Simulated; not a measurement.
Single-point calculation of CoSi2

System: CoSi2 (Fm-3m, 6 atoms in the cell).
Method: DFT, PBEsol, plane waves, PAW, no spin polarisation.

The structure derives from an entry of the Crystallography Open Database. Some settings of this run were made unusual or wrong on purpose. Figures and captions count atoms from 1; the log counts them from 0 in places.

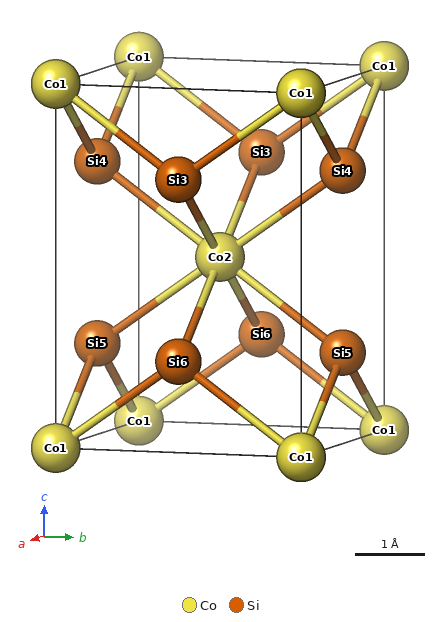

*The structure (ball-and-stick view of the cell of the calculation, seen slightly off an axis; atoms are numbered from 1 in the order of the input).*

Near neighbours in the crystal (not all of them lie inside the picture): Co has 8 Si at 2.30 Å; Si has 4 Co at 2.30 Å.

**The input**
```yaml
crystal:
  lattice:
    - [2.6562539661, 2.6562539661, 0.0]
    - [-2.6562539661, 2.6562539661, 0.0]
    - [0.0, 0.0, 5.3125079322]
  atoms:
    - { symbol: Co, position: [0.0, 0.0, 0.0] }
    - { symbol: Co, position: [0.5, 0.5, 0.5] }
    - { symbol: Si, position: [0.0, 0.5, 0.75] }
    - { symbol: Si, position: [0.5, 0.0, 0.75] }
    - { symbol: Si, position: [0.5, 0.0, 0.25] }
    - { symbol: Si, position: [0.0, 0.5, 0.25] }
basis:
  ecutwfc: 420
kpoints:
  mp_grid: { grid: [10, 9, 9] }
hamiltonian:
  xc: pbesol
scf:
  occupations: { method: gaussian, width: 0.1 }
  max_iter: 100
output:
  forces: true
  eigenvalues: true
  stress: true
```

Hardware: 1 thread of AMD EPYC (Zen 3), 64 GiB of memory available, shared host.

Launch command:
```bash
dft run input.yaml --threads 1 --pin off --max-ram 2560MiB --backend cpu --events-out ev --progress --plain --runs-dir out
```

**What the program printed**
```
Warning: crystal.symmetry: narrowed to the stabiliser of the k-point mesh — unitary ops 32 → 16; excluded 16 operations that carry a point of the 10×9×9 mesh (shift [0, 0, 0]) off the mesh (the run samples exactly the mesh kpoints.mp_grid names, as under crystal.symmetry.detect: false, and its converged state has the mesh's symmetry, not the crystal's; ε∞, the Born charges and the force constants of a linear response (`dielectric:` by the response, `phonons.method: dfpt`) are averaged over those of the crystal's operations that the state keeps within a tolerance, where `mesh_tensors`, `unaveraged_element` or `gamma_mean_max_change_ev_ang2` stands beside them; a row that `dielectric.field_direction` solves alone is averaged likewise, with nothing beside; a Γ-centred mesh of equal divisions is mapped onto itself by every operation and keeps the whole group, as does a half-shifted one under kpoints.further_shifts: images)
Engine: dft, x86_64-unknown-linux-gnu
Pseudopotentials: kind: paw
Pseudopotential: Co, paw, valence charge 17, recommended cutoff 420 eV (normal), Co.paw
Pseudopotential: Si, paw, valence charge 4, recommended cutoff 420 eV (normal), Si.paw
Functional definition: PBEsol
  exchange = pbesol_x
  correlation = pbesol_c
Crystal: 6 atoms, lattice volume = 74.967 Å³
Basis set: ecut = 420 eV, 1465 PW (Γ), exchange–correlation on 54×54×72 points (8 copies of the dense FFT grid, shifted against one another)
Bands: 31, of which v1, the nominal top of the filled ones, is band 25 counted from 1 (24 counted from 0)
Symmetry: 16 space group operations
k-points: 150 of 810
Non-local potential: Co, projectors of the file, l = 0: 3, l = 1: 2, l = 2: 3, l = 3: 1
Non-local potential: Si, projectors of the file, l = 0: 2, l = 1: 2, l = 2: 2
PAW form: soft (Blöchl's): semilocal exchange-correlation on the pseudo side does not see the compensation charge
PAW frozen core: Co, regenerated for the run's functional, and the local potential with it (the file was generated under x = pbe(κ = 0.804, μ = 0.2195149727645171), c = pbe(β = 0.06672455060314922))
PAW frozen core: Si, regenerated for the run's functional, and the local potential with it (the file was generated under x = pbe(κ = 0.804, μ = 0.2195149727645171), c = pbe(β = 0.06672455060314922))
PAW one-centre angular grid: Co, 590 points (default); XC on 64 Gauss nodes
PAW one-centre angular grid: Si, 110 points (default); XC on 64 Gauss nodes
Initial density: superposition of atomic densities (neutral atoms: chi_scale 0, normalization atom), corrected by the library's trained network
Initial wavefunctions: pseudopotential atomic-orbital guess
Functional: x = pbesol(κ = 0.804, μ = 0.12345679012345678), c = pbesol(β = 0.046)
SCF iter   1: F=—  HF=-12675.459364 eV  |F-HF|=—  |Δ(HF+E_count)|=         —  Δρ=1.84e-2  dr2=1.77e-1  ethr=1.77e-3  ⟨swp⟩=6.1  Hψ=20444  notcnv=0  defer=3
preconditioner: auto → Kerker (q_TF=auto, 2.550 Å⁻¹)  [metal: Δε(μ)=0.007 eV  Ē_g=7.204 eV  σ=0.100 eV  W_gap=0.04  n_scr=20 (ndim 8)  ℏωp=25.0 eV  f_vac=0.003  D(μ)=2.41/eV (n_scr^D=20)]
SCF iter   2: F=—  HF=-12675.442827 eV  |F-HF|=—  |Δ(HF+E_count)|=   1.65e-2  Δρ=5.37e-3  dr2=2.14e-2  ethr=3.54e-4  ⟨swp⟩=2.0  Hψ=6499  notcnv=0  defer=194
SCF iter   3: F=—  HF=-12675.441233 eV  |F-HF|=—  |Δ(HF+E_count)|=   1.59e-3  Δρ=1.18e-3  dr2=1.87e-3  ethr=4.29e-5  ⟨swp⟩=1.4  Hψ=4698  notcnv=0  defer=194
SCF iter   4: F=—  HF=-12675.441336 eV  |F-HF|=—  |Δ(HF+E_count)|=   1.03e-4  Δρ=4.44e-4  dr2=2.20e-4  ethr=3.74e-6  ⟨swp⟩=2.0  Hψ=6341  notcnv=0  defer=194
SCF iter   5: F=—  HF=-12675.441359 eV  |F-HF|=—  |Δ(HF+E_count)|=   2.30e-5  Δρ=1.00e-4  dr2=8.85e-6  ethr=4.40e-7  ⟨swp⟩=2.4  Hψ=6595  notcnv=0  defer=194
SCF iter   6: F=—  HF=-12675.441357 eV  |F-HF|=—  |Δ(HF+E_count)|=   1.77e-6  Δρ=1.66e-4  dr2=1.16e-5  ethr=1.77e-8  ⟨swp⟩=2.0  Hψ=8199  notcnv=0  defer=194
SCF iter   7: F=—  HF=-12675.441356 eV  |F-HF|=—  |Δ(HF+E_count)|=   1.16e-6  Δρ=1.18e-5  dr2=6.10e-8  ethr=2.00e-10  ⟨swp⟩=8.7  Hψ=23498  notcnv=0
SCF iter   8: F=-12675.441356 eV  HF=-12675.441356 eV  |F-HF|=1.22e-8  |Δ(HF+E_count)|=   3.24e-8  Δρ=5.55e-6  dr2=1.63e-8  ethr=1.22e-10  ⟨swp⟩=4.4  Hψ=16077  notcnv=0
SCF 1 converged in 8 iterations: F = -12675.441356 eV  dr2 = 1.63e-8
  greatest PAW one-centre occupation: 1.000 electrons in one spin orbital (limit 2), on the Co atom at site 1 (counted from 0), in its partial waves of l = 1
```

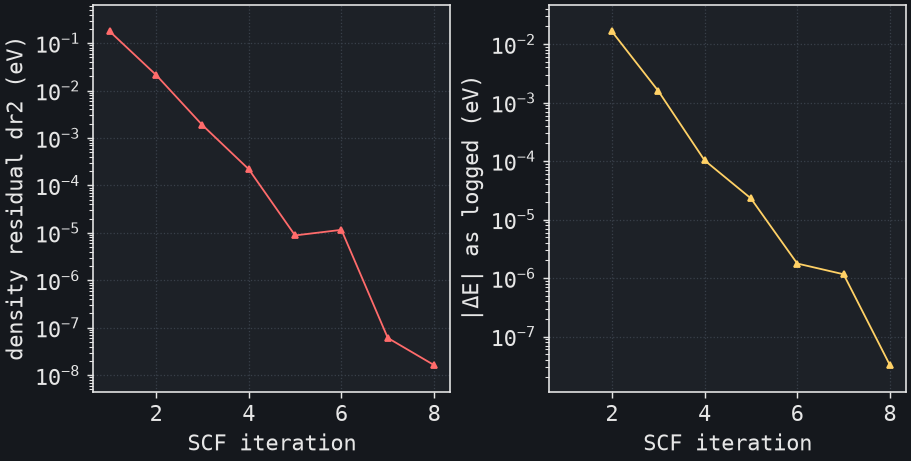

*Convergence of the self-consistent field: density residual dr2 and size of the energy change against the SCF iteration.*

The residual falls almost steadily, with no more than small rises.

```
SCF converged after 8 iterations
Free energy (F): -12675.441356 eV
Harris-Foulkes:  -12675.441356 eV  (|F-HF|=1.22e-8)
Internal energy: -12675.429256 eV  (E = F + TS)
E sigma→0 (E₀):  -12675.435306 eV
Entropy (-TS):   -0.012099 eV (-2.017 meV/atom)
Fermi energy:    13.173434 eV
--- Per-component energies (eV) ---
  E_band       = -553.970259
  E_kinetic    = 1099.461877
  E_local      = -8139.203121  (includes V_loc(G=0)·N_el)
  E_nonlocal   = 1007.538200
  E_hartree    = 3540.656186
  E_xc         = -545.716186
  E_vxc        = -611.848582  (∫ρ·V_xc dr)
  E_paw        = -4963.734923  (= ΣΔE_a)
  E_vpaw       = -991.216431  (= ΣTr[D̂ρ^β])
  E_aug_tail   = 0.000148  (compensation charges beyond the density's cutoff)
  E_ewald      = -4674.934519
  E_core_change = 0.503081  (= ΣΔE_core)
  E_smearing   = -0.012099  (= −TS)
  E_closure    = -0.000000  (closes the sum)
  Σ components = -12675.441356   (vs F -12675.441356, Δ=0.00e0)
--- Forces (eV/Å), atoms counted from 1 ---
  atom   1  Co    -0.00000000     0.00000000     0.00000000
  atom   2  Co     0.00000000     0.00000000     0.00000000
  atom   3  Si     0.00000000    -0.00000000     0.00737830
  atom   4  Si     0.00000000    -0.00000000    -0.00737830
  atom   5  Si     0.00000000    -0.00000000     0.00737830
  atom   6  Si     0.00000000    -0.00000000    -0.00737830
  max |Σ_I F_I| component: 9.54e-18 eV/Å
--- Stress (GPa, compression-positive) ---
       -0.052419      -0.112409       0.000000
       -0.112409      -0.052419       0.000000
        0.000000       0.000000       0.076651
  P = ⅓ Tr σ = -0.0094 GPa (-0.094 kbar)
--- Band table (eV; the first three rows and the last of 150) ---
  k-point 0: bands = ["-81.3128", "-81.3128", "-44.7769", "-44.7759", "-44.7753", "-44.7725", "-44.7709", "-44.7699", "-0.1430", "4.0523", "5.8067", "6.6748", "8.9772", "8.9773", "8.9796", "9.4494", "9.4499", "11.1377", "11.1416", "11.1708", "11.1905", "11.1906", "11.7968", "14.1979", "14.8826", "16.0768", "16.5916", "16.5930", "16.5932", "16.7236", "16.7237"]
  k-point 1: bands = ["-81.3129", "-81.3128", "-44.7769", "-44.7759", "-44.7753", "-44.7726", "-44.7709", "-44.7699", "-0.0791", "3.6056", "6.3286", "6.7235", "8.8674", "8.9803", "8.9826", "9.4092", "9.4099", "11.1305", "11.2078", "11.2415", "11.2457", "11.2494", "11.7772", "14.2659", "14.8762", "15.6519", "15.6538", "16.0849", "16.3732", "16.8665", "17.7553"]
  k-point 2: bands = ["-81.3129", "-81.3128", "-44.7768", "-44.7760", "-44.7750", "-44.7729", "-44.7708", "-44.7700", "0.1120", "2.8369", "6.8679", "7.3090", "8.5784", "8.9913", "8.9935", "9.3152", "9.3163", "10.9438", "11.2574", "11.4618", "11.5421", "11.5455", "11.7214", "14.4188", "14.7393", "14.7414", "14.8565", "15.6591", "16.1141", "17.3042", "17.4030"]
  k-point 149: bands = ["-81.3128", "-81.3128", "-44.7778", "-44.7778", "-44.7736", "-44.7736", "-44.7718", "-44.7718", "4.7047", "4.7047", "5.1176", "5.1176", "6.9048", "6.9048", "7.4055", "7.4055", "10.6284", "10.6284", "10.8703", "10.8703", "11.1933", "11.1933", "11.6987", "11.6987", "12.4685", "12.4685", "16.4310", "16.4310", "17.3760", "17.3760", "18.7669"]
```

**What the run reported**

- outcome: converged
- space group (tolerance 0.01 Å): Fm-3m (225)
- electrons treated: 50
- free energy: −12675.4414 eV
- Fermi energy: 13.173 eV
- gap on the k-point mesh: none (metallic)
- pressure: −0.01 GPa
- largest force (length of the vector): 0.007 eV/Å
- wall time: 39 s
- peak memory: 0.56 GiB

**Diagnosis**

A setting was made wrong on purpose: a mesh that breaks the symmetry (`kpoints.mp_grid.grid`). The mesh lacks the symmetry of the lattice, so spurious forces and shear stress can appear. The run converged all the same; its numbers are those of the faulty input and shouldn't be used. The program warns: the k-point mesh lowers the symmetry that the run can use.
